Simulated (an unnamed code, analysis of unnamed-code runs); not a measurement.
# Li2ZnCl4 (Fd-3m):Zn_i (−1), core-level shifts

Aim: core-level binding energies of the atoms next to Zn_i in Li2ZnCl4 (Fd-3m), against far atoms. Model: a cell of 56 host atoms with 1 Zn put in, relaxed beforehand.

Method: plane-wave PAW DFT, PBEsol; single point of a charged defect supercell with a full core hole on one atom; PAW set soft_1, in the unnamed code.

## Step 1: Set-up

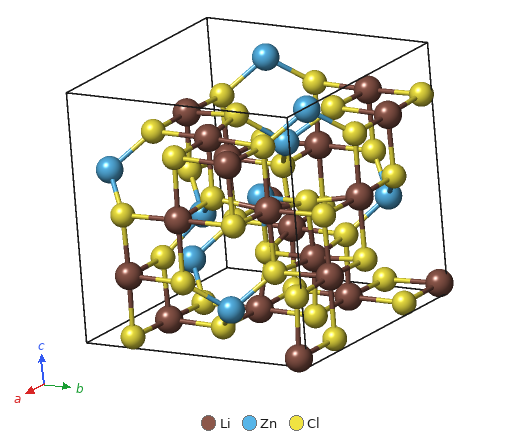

The cell as given, slightly off an axis (lithium brown, zinc blue, chlorine yellow). Some periodic images of atoms are drawn too.

The cell holds 57 atoms: 16 Li, 9 Zn and 32 Cl. Cell: a = 10.232 Å, b = 10.232 Å, c = 10.232 Å, α = 90.0°, β = 90.0°, γ = 90.0°. It derives from Li2ZnCl4 (space group Fd-3m). Nearest the centre at fractional (0.125, 0.409, 0.341): Zn57 at 0.23 Å, Zn21 at 2.27 Å, Zn18 at 2.28 Å, Cl46 at 2.56 Å, Cl49 at 2.56 Å, Cl31 at 2.92 Å, Cl33 at 2.92 Å, Cl53 at 3.22 Å. The cell carries charge −1.

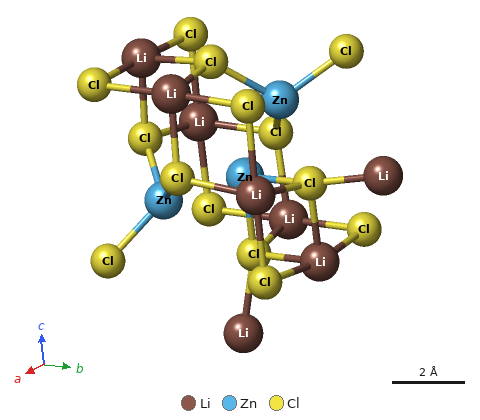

The atoms within 5 Å of the centre.

The cell's shortest repeat is 10.2 Å.

## Step 2: A core hole on one atom

The cell is charged (−1), so each hole is a run of its own, at one more unit of charge.

core.qm1_M1.Zn_a/input.yaml reads:

```yaml
crystal:
  lattice:
    - [10.23227833, 0.0, 0.0]
    - [0.0, 10.23227833, 0.0]
    - [0.0, 0.0, 10.23227833]
  atoms:
    - { symbol: Li, position: [0.3782045344, 0.37454214036, 0.63270336029] }
    - { symbol: Li, position: [0.37514688622, 0.87837388097, 0.12852058412] }
    - { symbol: Li, position: [0.86110542814, 0.37845569176, 0.11934368702] }
    - { symbol: Li, position: [0.877082927, 0.86969345552, 0.62441245408] }
    - { symbol: Li, position: [0.37293118179, 0.12610379737, 0.88078236018] }
    - { symbol: Li, position: [0.38879835659, 0.63080508843, 0.37196051667] }
    - { symbol: Li, position: [0.87191641921, 0.11773978712, 0.37589505704] }
    - { symbol: Li, position: [0.87484417469, 0.62192485562, 0.87215935782] }
    - { symbol: Li, position: [0.1250100322, 0.11701204219, 0.63342329637] }
    - { symbol: Li, position: [0.1250206102, 0.64566016719, 0.10480299653] }
    - { symbol: Li, position: [0.62178969328, 0.12565935846, 0.12989139125] }
    - { symbol: Li, position: [0.62816292401, 0.62065000312, 0.6248360502] }
    - { symbol: Li, position: [0.12313104343, 0.37659729354, 0.87277696469] }
    - { symbol: Li, position: [0.12690319567, 0.87746097531, 0.37390354053] }
    - { symbol: Li, position: [0.62501173488, 0.37253427798, 0.37802497082] }
    - { symbol: Li, position: [0.62502832732, 0.87421245567, 0.87630153352] }
    - { symbol: Zn, position: [-0.00520842276, 0.00127807291, -0.00369140754] }
    - { symbol: Zn, position: [-0.00389159516, 0.47184362276, 0.51132078555] }
    - { symbol: Zn, position: [0.50403997887, -0.0029229548, 0.50627759844] }
    - { symbol: Zn, position: [0.50313103939, 0.50062884441, -0.00460505815] }
    - { symbol: Zn, position: [0.25397280892, 0.2389009358, 0.27865649393] }
    - { symbol: Zn, position: [0.2553229541, 0.75425125292, 0.7491980627] }
    - { symbol: Zn_a, position: [0.74592977972, 0.2440928584, 0.75338376712] }
    - { symbol: Zn, position: [0.74676779458, 0.75516292297, 0.24991653482] }
    - { symbol: Cl, position: [0.37653798876, 0.12291702482, 0.13031084345] }
    - { symbol: Cl, position: [0.38126444822, 0.62399533748, 0.62370982337] }
    - { symbol: Cl, position: [0.87508349423, 0.1170969852, 0.62656055542] }
    - { symbol: Cl, position: [0.87142824454, 0.62983154201, 0.11932213617] }
    - { symbol: Cl, position: [0.37184738123, 0.37006493329, 0.87501987634] }
    - { symbol: Cl, position: [0.37790386383, 0.87446192196, 0.3736854325] }
    - { symbol: Cl, position: [0.84625017196, 0.34988809496, 0.36043441557] }
    - { symbol: Cl, position: [0.86951121242, 0.86932565558, 0.86914219041] }
    - { symbol: Cl, position: [0.40395887306, 0.39008709287, 0.40081309128] }
    - { symbol: Cl, position: [0.38051666227, 0.88136199155, 0.88123130495] }
    - { symbol: Cl, position: [0.87206107926, 0.37681005251, 0.87582625047] }
    - { symbol: Cl, position: [0.87809824242, 0.87542388297, 0.38049636781] }
    - { symbol: Cl, position: [0.3749558279, 0.12390903693, 0.63339797702] }
    - { symbol: Cl, position: [0.37839524122, 0.63118170712, 0.12077444919] }
    - { symbol: Cl, position: [0.86879537306, 0.12682241106, 0.12651595535] }
    - { symbol: Cl, position: [0.87360540772, 0.62008766369, 0.62741109496] }
    - { symbol: Cl, position: [0.13891787593, 0.35246217635, 0.65069784648] }
    - { symbol: Cl, position: [0.12902793818, 0.88106812276, 0.12330426683] }
    - { symbol: Cl, position: [0.62354645647, 0.37042253014, 0.12679148646] }
    - { symbol: Cl, position: [0.63228273596, 0.86688591856, 0.6324497112] }
    - { symbol: Cl, position: [0.12878393467, 0.12778781154, 0.87551223776] }
    - { symbol: Cl, position: [0.1580219686, 0.65688571763, 0.33995070433] }
    - { symbol: Cl, position: [0.62749421974, 0.12262043817, 0.37427165654] }
    - { symbol: Cl, position: [0.63120544691, 0.6295843448, 0.86817763771] }
    - { symbol: Cl, position: [0.09155899735, 0.41100378813, 0.09317663609] }
    - { symbol: Cl, position: [0.12122080268, 0.87494524128, 0.62276247718] }
    - { symbol: Cl, position: [0.62261421233, 0.37624739699, 0.62792028864] }
    - { symbol: Cl, position: [0.61875218356, 0.88235413255, 0.12093556275] }
    - { symbol: Cl, position: [0.11106177874, 0.09945770458, 0.39818166356] }
    - { symbol: Cl, position: [0.12098173804, 0.62729448116, 0.86928658803] }
    - { symbol: Cl, position: [0.61770972174, 0.11808073075, 0.88365771696] }
    - { symbol: Cl, position: [0.62640903209, 0.62377843467, 0.38015245201] }
    - { symbol: Zn, position: [0.12493738732, 0.42454168936, 0.32533664489] }
basis:
  ecutwfc: 420
  xc_grid: 2
hamiltonian:
  xc: pbesol
  pseudopotentials:
    kind: paw
    core_hole: { Zn_a: "2p" }
    paw: { folder: soft_1 }
    xc_functional: pbe
kpoints:
  mp_grid: { grid: [1, 1, 1] }
magnetization:
  spin_polarized: true
  initial_magnetization: 1
  spin_locking: { lock_magnetization: hard }
scf:
  occupations: { method: fermi_dirac, width: 0.01 }
  max_iter: 60
output: {}
```

On the command line:

```
$ dft run input.yaml --threads 4 --pin off --max-ram 7536MiB --backend cpu --events-out ev --progress --plain --runs-dir out
```

Numbers of over 12 decimals in the logs are rounded to 6 here.

The program printed:

```text
[... repeated set-up lines and file paths are left out, and long positions are rounded to six places ...]
Engine: dft, aarch64-unknown-linux-gnu
Pseudopotentials: kind: paw
Pseudopotential: Li, paw, valence charge 3, recommended cutoff 420 eV (normal), soft_1/Li.paw
Pseudopotential: Zn, paw, valence charge 12, recommended cutoff 420 eV (normal), soft_1/Zn.paw
Pseudopotential: Zn_a, paw, valence charge 13, recommended cutoff 420 eV (normal), soft_1/Zn.paw, 2p core hole on 1 atom (core spin parallel to the valence's): core energy change +1341.911691 eV an atom, in the total energy; scattering error 0.022 eV; [...]
Pseudopotential: Cl, paw, valence charge 7, recommended cutoff 420 eV (normal), soft_1/Cl.paw
Several datasets of one element share the cell: Zn, Zn_a
Functional definition: PBEsol
  exchange = pbesol_x
  correlation = pbesol_c
Crystal: 57 atoms, lattice volume = 1071.315 Å³
Basis set: ecut = 420 eV, 20863 PW (Γ), exchange–correlation on 144×144×144 points (8 copies of the dense FFT grid, shifted against one another)
Bands: 248, of which v1, the nominal top of the filled ones, is band 191 counted from 1 (190 counted from 0)
Symmetry: 1 space group operations
Space group: P1 (ITA 1), of the structure as read, at distance tolerance 1.0e-4 Å
Magnetic group: BNS 1.1 (UNI 1), of the structure as read, at distance tolerance 1.0e-4 Å
k-points: 1
Non-local potential: Li, projectors of the file, l = 0: 3, l = 1: 2, l = 2: 1
Non-local potential: Zn, projectors of the file, l = 0: 2, l = 1: 2, l = 2: 3, l = 3: 1
Non-local potential: Zn_a, projectors of the file, l = 0: 2, l = 1: 2, l = 2: 3, l = 3: 1
Non-local potential: Cl, projectors of the file, l = 0: 2, l = 1: 2, l = 2: 1
PAW form: soft (Blöchl's): semilocal exchange-correlation on the pseudo side does not see the compensation charge
PAW frozen core: Zn, regenerated for the run's functional, and the local potential with it (the file was generated under x = pbe(κ = 0.804, μ = 0.219515), c = pbe(β = 0.066725))
PAW frozen core: Zn_a, regenerated for the run's functional, and the local potential with it (the file was generated under x = pbe(κ = 0.804, μ = 0.219515), c = pbe(β = 0.066725))
PAW frozen core: Cl, regenerated for the run's functional, and the local potential with it (the file was generated under x = pbe(κ = 0.804, μ = 0.219515), c = pbe(β = 0.066725))
PAW one-centre angular grid: Li, 110 points (default); XC on 64 Gauss nodes
PAW one-centre angular grid: Zn, 590 points (default); XC on 64 Gauss nodes
PAW one-centre angular grid: Zn_a, 590 points (default); XC on its mesh's 2673 points in the sphere
PAW one-centre angular grid: Cl, 110 points (default); XC on 64 Gauss nodes
Initial density: superposition of atomic densities (chi_scale 0.1, normalization cell, long waves kept (reshape's long-wave potential 0.52 eV rms))
Starting moments: Σ|m| = 1 μB on 57 of 57 sites
Initial wavefunctions: pseudopotential atomic-orbital guess
Functional: x = pbesol(κ = 0.804, μ = 0.123457), c = pbesol(β = 0.046)
SCF iter   1: F=—  HF=-65801.546448 eV  |F-HF|=—  |Δ(HF+E_count)|=         —  Δρ=4.38e-2 (↑4.31e-2 ↓4.38e-2)  dr2=7.05e1  dr2_m=5.06e-2  M=1.000 μB ∫|m|=1.024 μB  β_m=0.30  ethr=3.10e-3  ⟨swp⟩=8.0  Hψ=2700  notcnv=0  defer=80
preconditioner: auto → Resta (q_TF=auto, 2.296 Å⁻¹)  ε∞=3.4  [insulator: Δε(μ)=0.527 eV  Ē_g=13.383 eV  σ=0.010 eV  W_gap=1.00  n_scr=202 (ndim 8)  ℏωp=20.9 eV  f_vac=0.001  D(μ)=0.00/eV (n_scr^D=0)  ε∞_Penn≈3.4]
spin=Collinear: Resta preconditioning applied to the charge; magnetization (m = ρ↑ − ρ↓) channel mixes plain (no charge-response kernel on spin).
SCF iter   2: F=—  HF=-65783.897264 eV  |F-HF|=—  |Δ(HF+E_count)|=    1.76e1  Δρ=2.01e-2 (↑1.97e-2 ↓2.01e-2)  dr2=1.89e1  dr2_m=2.62e-2  M=1.000 μB ∫|m|=1.028 μB  β_m=0.42  ethr=3.10e-3  ⟨swp⟩=3.0  Hψ=951  notcnv=0  defer=100
SCF iter   3: F=—  HF=-65777.940545 eV  |F-HF|=—  |Δ(HF+E_count)|=    5.96e0  Δρ=5.07e-3 (↑4.78e-3 ↓5.07e-3)  dr2=1.54e0  dr2_m=4.88e-3  M=1.000 μB ∫|m|=1.042 μB  β_m=0.53  ethr=3.10e-3  ⟨swp⟩=3.0  Hψ=937  notcnv=0  defer=107
SCF iter   4: F=—  HF=-65777.773691 eV  |F-HF|=—  |Δ(HF+E_count)|=   1.67e-1  Δρ=2.58e-3 (↑2.58e-3 ↓2.27e-3)  dr2=2.39e-1  dr2_m=3.12e-3  M=1.000 μB ∫|m|=1.065 μB  β_m=0.76  ethr=4.05e-4  ⟨swp⟩=4.0  Hψ=944  notcnv=0  defer=105
SCF iter   5: F=—  HF=-65777.919809 eV  |F-HF|=—  |Δ(HF+E_count)|=   1.46e-1  Δρ=1.15e-3 (↑1.15e-3 ↓7.12e-4)  dr2=9.88e-2  dr2_m=1.60e-3  M=1.000 μB ∫|m|=1.078 μB  β_m=0.70  ethr=6.26e-5  ⟨swp⟩=3.5  Hψ=942  notcnv=0  defer=105
SCF iter   6: F=—  HF=-65777.904111 eV  |F-HF|=—  |Δ(HF+E_count)|=   1.57e-2  Δρ=3.70e-4 (↑3.70e-4 ↓3.43e-4)  dr2=6.18e-3  dr2_m=6.81e-5  M=1.000 μB ∫|m|=1.082 μB  β_m=0.82  ethr=2.59e-5  ⟨swp⟩=4.0  Hψ=764  notcnv=0  defer=105
SCF iter   7: F=—  HF=-65777.905611 eV  |F-HF|=—  |Δ(HF+E_count)|=   1.50e-3  Δρ=2.99e-4 (↑2.95e-4 ↓2.99e-4)  dr2=1.95e-3  dr2_m=1.10e-5  M=1.000 μB ∫|m|=1.084 μB  β_m=0.69  ethr=1.62e-6  ⟨swp⟩=3.0  Hψ=754  notcnv=0  defer=105
SCF iter   8: F=—  HF=-65777.904966 eV  |F-HF|=—  |Δ(HF+E_count)|=   6.44e-4  Δρ=8.84e-5 (↑8.84e-5 ↓8.64e-5)  dr2=2.56e-4  dr2_m=1.73e-6  M=1.000 μB ∫|m|=1.084 μB  β_m=0.83  ethr=5.11e-7  ⟨swp⟩=2.0  Hψ=840  notcnv=0  defer=105
SCF iter   9: F=—  HF=-65777.905257 eV  |F-HF|=—  |Δ(HF+E_count)|=   2.91e-4  Δρ=7.71e-5 (↑7.71e-5 ↓7.66e-5)  dr2=1.47e-4  dr2_m=5.11e-8  M=1.000 μB ∫|m|=1.084 μB  β_m=0.67  ethr=6.73e-8  ⟨swp⟩=2.0  Hψ=829  notcnv=0  defer=105
SCF iter  10: F=—  HF=-65777.905225 eV  |F-HF|=—  |Δ(HF+E_count)|=   3.16e-5  Δρ=1.01e-5 (↑1.01e-5 ↓9.86e-6)  dr2=5.06e-6  dr2_m=2.32e-8  M=1.000 μB ∫|m|=1.084 μB  β_m=0.74  ethr=3.87e-8  ⟨swp⟩=2.0  Hψ=740  notcnv=0  defer=105
SCF iter  11: F=—  HF=-65777.906147 eV  |F-HF|=—  |Δ(HF+E_count)|=   9.22e-4  Δρ=6.77e-6 (↑6.77e-6 ↓6.65e-6)  dr2=1.45e-6  dr2_m=3.10e-9  M=1.000 μB ∫|m|=1.084 μB  β_m=0.66  ethr=1.33e-9  ⟨swp⟩=2.0  Hψ=740  notcnv=0  defer=105
SCF iter  12: F=—  HF=-65777.906148 eV  |F-HF|=—  |Δ(HF+E_count)|=   2.53e-7  Δρ=4.19e-6 (↑4.02e-6 ↓4.19e-6)  dr2=4.84e-7  dr2_m=1.57e-9  M=1.000 μB ∫|m|=1.084 μB  β_m=0.62  ethr=3.80e-10  ⟨swp⟩=2.0  Hψ=740  notcnv=0  defer=105
SCF iter  13: F=—  HF=-65777.906148 eV  |F-HF|=—  |Δ(HF+E_count)|=   2.00e-7  Δρ=1.49e-6 (↑1.37e-6 ↓1.49e-6)  dr2=9.25e-8  dr2_m=3.95e-10  M=1.000 μB ∫|m|=1.084 μB  β_m=0.73  ethr=2.62e-11  ⟨swp⟩=1.0  Hψ=1168  notcnv=0
SCF iter  14: F=-65777.906148 eV  HF=-65777.906148 eV  |F-HF|=4.13e-9  |Δ(HF+E_count)|=   9.55e-8  Δρ=7.56e-7 (↑7.56e-7 ↓6.93e-7)  dr2=1.81e-8  dr2_m=1.22e-10  M=1.000 μB ∫|m|=1.084 μB  ethr=2.43e-11  ⟨swp⟩=3.0  Hψ=948  notcnv=0
SCF 1 converged in 14 iterations: F = -65777.906148 eV  dr2 = 1.81e-8
  greatest PAW one-centre occupation: 1.000 electrons in one spin orbital (limit 2), on the Li atom at site 14 (counted from 0), in its partial waves of l = 0
SCF converged after 14 iterations
Stability checked in part: among states of this total moment the steps that led to this state did not find it unstable. No probe was made; neither looks for a lower state of another moment (fixed_total_moment; see scf.lower_state_search)
Magnetization: 1.0000 μB (191.0000 up, 190.0000 down)
Absolute magnetization: 1.0953 μB (∫|ρ↑−ρ↓|, with the PAW one-centre terms)
Spin contamination: 0.0019 ħ² per cell (⟨S²⟩ above its minimum at these occupations)
Per-site moments (μB) at R_I (Å): [(0.00138691, 0.986967), (0.000904774, 1.028848), (0.00115322, 0.988545), [... 54 left out ...]
Free energy (F): -65777.906148 eV
Harris-Foulkes:  -65777.906148 eV  (|F-HF|=4.13e-9)
Internal energy: -65777.906148 eV  (E = F + TS)
E sigma→0 (E₀):  -65777.906148 eV
Fermi energy:    5.490970 (↑ 5.733006, ↓ 5.084881) eV
--- Per-component energies (eV) ---
  E_band       = -2129.848017
  E_kinetic    = 6473.714025
  E_local      = -30844.211692  (includes V_loc(G=0)·N_el)
  E_nonlocal   = 8089.230156
  E_hartree    = 11316.179469
  E_xc         = -4250.387295
  E_vxc        = -4369.769226  (∫ρ·V_xc dr)
  E_paw        = -37541.343529  (= ΣΔE_a)
  E_vpaw       = -4111.171388  (= ΣTr[D̂ρ^β])
  E_aug_tail   = 0.005309  (compensation charges beyond the density's cutoff)
  E_ewald      = -20371.892959
  E_core_change = 1350.800368  (= ΣΔE_core)
  E_smearing   = -0.000000  (= −TS)
  E_closure    = -0.000000  (closes the sum)
  Σ components = -65777.906148   (vs F -65777.906148, Δ=0.00e0)
```

Run time: 20 s. Hardware: 4 threads of Arm Neoverse V1, shared host; peak memory 1.7 GiB.

In the SCF lines HF is the Harris–Foulkes energy and dr2 the Hartree energy of the density residual, in eV; the loop may stop once dr2 is under the threshold and the program's other checks hold. Hψ counts applications of the Hamiltonian.

## Step 3: The other atoms

The same input with the label on another atom. Differences of total energies between atoms of one element are shifts of the binding energy; the hole's own image term cancels, but its interaction with the images of the charged defect depends on where it sits, and is left in.

```csv
atom,shell,distance (Å),shift from the farthest atom (eV),time
Cl46,2p,2.56,-0.64,17 s
Cl31,2p,2.92,-0.71,17 s
Cl53,2p,3.22,-0.54,17 s
Cl44,2p,7.50,+0.00,18 s
Zn57,2p,0.23,-1.07,19 s
Zn21,2p,2.27,-0.77,19 s
Zn23,2p,5.97,+0.00,20 s
```

## Step 4: Results

```yaml
shift_of_zn_2p_on_zn57_0p2_a_from_the_centre: -1.07 eV
shift_of_zn_2p_on_zn21_2p3_a_from_the_centre: -0.77 eV
shift_of_cl_2p_on_cl31_2p9_a_from_the_centre: -0.71 eV
shift_of_cl_2p_on_cl46_2p6_a_from_the_centre: -0.64 eV
```

The largest shift is -1.07 eV, on Zn57: a lower binding energy, as for an atom that has gained charge or whose hole is screened by the defect's electrons. Total-energy differences hold the final-state screening. The far atom is only some ångströms off, so it stands for the bulk roughly; holes see their images. What this leaves open: sampling at the zone centre alone can move energies of charged and open-shell states by tenths of an eV or more in cells of this size; PBEsol makes the gap too small and tends to spread out bound carriers.

[Logs are printed without paths, hosts, clocks, repeated set-up lines and the standing remarks that a program may print on its own settings, such as how far it seeks lower states.]

[Hosts, paths, dates, database ids (printed as entryN), source tags and the programs' standing remarks are cut or masked in the printed files.]

[For some hosts the program warned that the k-mesh of the response run may be too coarse for force constants and the static dielectric constant; such warnings are not shown here.]
